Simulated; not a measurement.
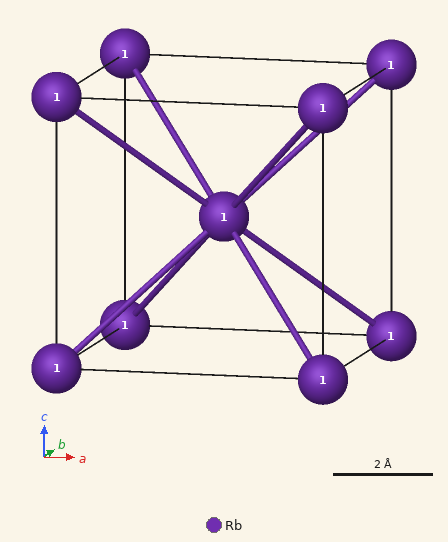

Figure 1. The input geometry (ball-and-stick view of the cell 2 times as large as that of the calculation, set on its symmetry axes, seen slightly off an axis; atoms are numbered from 1 in the order of the input). Near neighbours in the crystal (not all of them lie inside the picture): Rb has 8 Rb at 4.85 Å.

# Single-point calculation, with input and output: Rb

The run: single-point calculation of Rb (Im-3m, 1 atom in the cell). Method and program: DFT, PBE, plane waves, PAW, no spin polarisation.

The structure derives from an entry of the Crystallography Open Database. Figures and captions count atoms from 1; the log counts them from 0 in places.

### Input file
```yaml
crystal:
  lattice:
    - [-2.7993109489, 2.7993109489, 2.7993109489]
    - [2.7993109489, -2.7993109489, 2.7993109489]
    - [2.7993109489, 2.7993109489, -2.7993109489]
  atoms:
    - { symbol: Rb, position: [0.0, 0.0, 0.0] }
basis:
  ecutwfc: 420
kpoints:
  mp_grid: { grid: [4, 4, 4] }
hamiltonian:
  xc: pbe
scf:
  occupations: { method: fermi_dirac, width: 0.15 }
output:
  forces: true
  stress: true
  eigenvalues: true
```

Run on 1 thread of INTEL XEON PLATINUM @ 2.10GHz (Emerald Rapids), 24 GiB of memory available, shared host.

Launched with:
```bash
dft run input.yaml --threads 1 --pin off --max-ram 2560MiB --backend cpu --events-out ev --progress --plain --runs-dir out
```

### What the program printed
```
Engine: dft, x86_64-unknown-linux-gnu
Pseudopotentials: kind: paw
Pseudopotential: Rb, paw, valence charge 9, recommended cutoff 420 eV (normal), Rb.paw
Functional definition: PBE
  parameter kappa = 0.804
  parameter beta = 0.06672455060314922
  exchange = pbe_x(kappa = kappa, mu = beta*pi^2/3)
  correlation = pbe_c(beta = beta)
Crystal: 1 atoms, lattice volume = 87.743 Å³
Basis set: ecut = 420 eV, 1721 PW (Γ), exchange–correlation on 72×72×72 points (8 copies of the dense FFT grid, shifted against one another)
Bands: 9, of which v1, the nominal top of the filled ones, is band 5 counted from 1 (4 counted from 0)
Symmetry: 48 space group operations
Space group: Im-3m (ITA 229), of the structure as read, at distance tolerance 4.4e-5 Å
k-points: 8 of 64
Non-local potential: Rb, projectors of the file, l = 0: 3, l = 1: 2, l = 2: 2
PAW form: soft (Blöchl's): semilocal exchange-correlation on the pseudo side does not see the compensation charge
PAW one-centre angular grid: Rb, 110 points (default); XC on 64 Gauss nodes
Initial density: superposition of atomic densities (neutral atoms: chi_scale 0, normalization atom), corrected by the library's trained network
Initial wavefunctions: pseudopotential atomic-orbital guess
Functional: x = pbe(κ = 0.804, μ = 0.2195149727645171), c = pbe(β = 0.06672455060314922)
SCF iter   1: F=—  HF=-3267.356426 eV  |F-HF|=—  |Δ(HF+E_count)|=         —  Δρ=1.09e-4  dr2=4.32e-6  ethr=1.77e-3  ⟨swp⟩=6.9  Hψ=574  notcnv=0
preconditioner: auto → Kerker (q_TF=auto, 1.867 Å⁻¹)  [metal: Δε(μ)=0.248 eV  Ē_g=3.474 eV  σ=0.150 eV  W_gap=0.34  n_scr=12 (ndim 8)  ℏωp=4.0 eV  f_vac=0.000  D(μ)=1.46/eV (n_scr^D=12)]
SCF iter   2: F=—  HF=-3267.356788 eV  |F-HF|=—  |Δ(HF+E_count)|=   3.61e-4  Δρ=9.33e-5  dr2=6.06e-6  ethr=4.79e-8  ⟨swp⟩=4.1  Hψ=247  notcnv=0
SCF iter   3: F=—  HF=-3267.356789 eV  |F-HF|=—  |Δ(HF+E_count)|=   1.04e-6  Δρ=3.95e-5  dr2=1.54e-6  ethr=4.79e-8  ⟨swp⟩=2.9  Hψ=118  notcnv=0
SCF iter   4: F=—  HF=-3267.356790 eV  |F-HF|=—  |Δ(HF+E_count)|=   1.05e-6  Δρ=1.17e-5  dr2=1.70e-7  ethr=1.71e-8  ⟨swp⟩=2.6  Hψ=118  notcnv=0
iter 5 did not close the SCF: its close was put off for the readings that it lacked (scf_convergence_deferred on its scf_iter line)
SCF iter   5: F=-3267.356790 eV  HF=-3267.356790 eV  |F-HF|=1.42e-8  |Δ(HF+E_count)|=   3.85e-8  Δρ=6.06e-6  dr2=3.30e-8  ethr=1.89e-9  ⟨swp⟩=1.6  Hψ=79  notcnv=0
SCF iter   6: F=-3267.356790 eV  HF=-3267.356790 eV  |F-HF|=3.05e-9  |Δ(HF+E_count)|=   5.62e-9  Δρ=2.88e-6  dr2=7.53e-9  ethr=3.66e-10  ⟨swp⟩=3.5  Hψ=309  notcnv=0
SCF 1 converged in 6 iterations: F = -3267.356790 eV  dr2 = 7.53e-9
  greatest PAW one-centre occupation: 0.975 electrons in one spin orbital (limit 2), on the Rb atom at site 0 (counted from 0), in its partial waves of l = 0
```

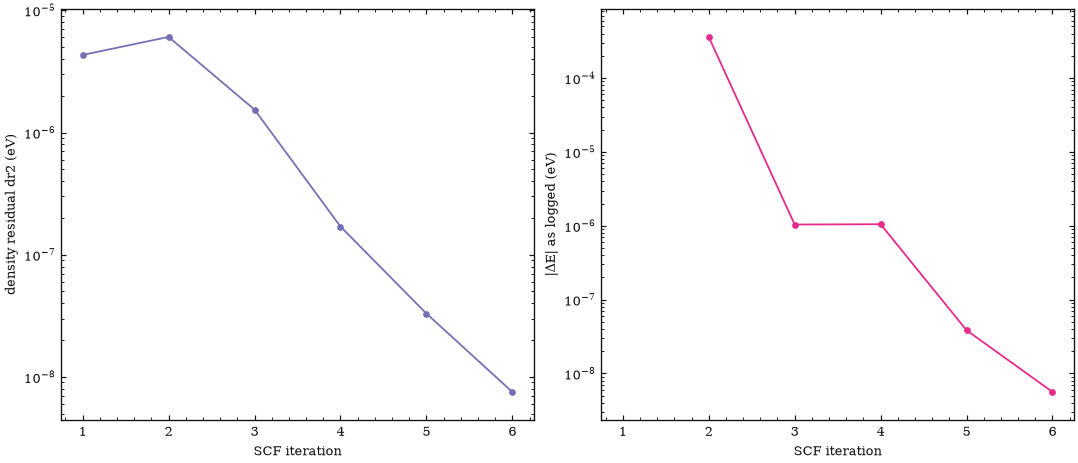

Figure 2. Convergence of the self-consistent field: density residual dr2 and size of the energy change against the SCF iteration. The residual falls almost steadily, with no more than small rises.

```
SCF converged after 6 iterations
Free energy (F): -3267.356790 eV
Harris-Foulkes:  -3267.356790 eV  (|F-HF|=3.05e-9)
Internal energy: -3267.261486 eV  (E = F + TS)
E sigma→0 (E₀):  -3267.309138 eV
Entropy (-TS):   -0.095304 eV (-95.304 meV/atom)
Fermi energy:    2.082730 eV
--- Per-component energies (eV) ---
  E_band       = -117.315224
  E_kinetic    = 190.950109
  E_local      = -701.110912  (includes V_loc(G=0)·N_el)
  E_nonlocal   = 173.578937
  E_hartree    = 195.740161
  E_xc         = -129.316203
  E_vxc        = -135.239340  (∫ρ·V_xc dr)
  E_paw        = -2618.019450  (= ΣΔE_a)
  E_vpaw       = -36.972445  (= ΣTr[D̂ρ^β])
  E_aug_tail   = -0.000001  (compensation charges beyond the density's cutoff)
  E_ewald      = -379.084127
  E_smearing   = -0.095304  (= −TS)
  E_closure    = -0.000000  (closes the sum)
  Σ components = -3267.356790   (vs F -3267.356790, Δ=0.00e0)
--- Forces (eV/Å), atoms counted from 1 ---
  atom   1  Rb     0.00000000    -0.00000000     0.00000000
  max |Σ_I F_I| component: 2.63e-31 eV/Å
--- Stress (GPa, compression-positive) ---
        0.186360       0.000000      -0.000000
       -0.000000       0.186360       0.000000
        0.000000      -0.000000       0.186360
  P = ⅓ Tr σ = 0.1864 GPa (1.864 kbar)
--- Band table (eV; the first three rows and the last of 8) ---
  k-point 0: bands = ["-26.7818", "-10.8208", "-10.8208", "-10.8208", "0.0779", "5.8108", "5.8108", "5.8108", "6.7691"]
  k-point 1: bands = ["-26.7793", "-10.8759", "-10.8389", "-10.8209", "0.8081", "4.5803", "5.1293", "6.5046", "6.5901"]
  k-point 2: bands = ["-26.7768", "-10.9293", "-10.8569", "-10.8209", "2.3291", "2.9049", "4.6898", "6.4293", "7.3443"]
  k-point 7: bands = ["-26.7729", "-10.8983", "-10.8983", "-10.8983", "3.3310", "3.3310", "5.4418", "5.4418", "5.4418"]
```

### Summary

| quantity | value |
| --- | --- |
| outcome | converged |
| space group (tolerance 0.01 Å) | Im-3m (229) |
| electrons treated | 9 |
| free energy | −3267.3568 eV |
| Fermi energy | 2.083 eV |
| gap on the k-point mesh | none (metallic) |
| pressure | 0.19 GPa |
| largest force (length of the vector) | under 0.001 eV/Å |
| peak memory | 0.35 GiB |

Settings chosen away from the usual ones: volume x 0.94. These settings are looser than, or depart from, a standard set-up, so the numbers are not reference values for this system. Results for this metal are sensitive to the k-point mesh.

The PBE single point behind this took 0.46 s of wall time on one thread of Intel Xeon Platinum 8581C (Emerald Rapids). The machine was shared with other jobs. The program was a development build.
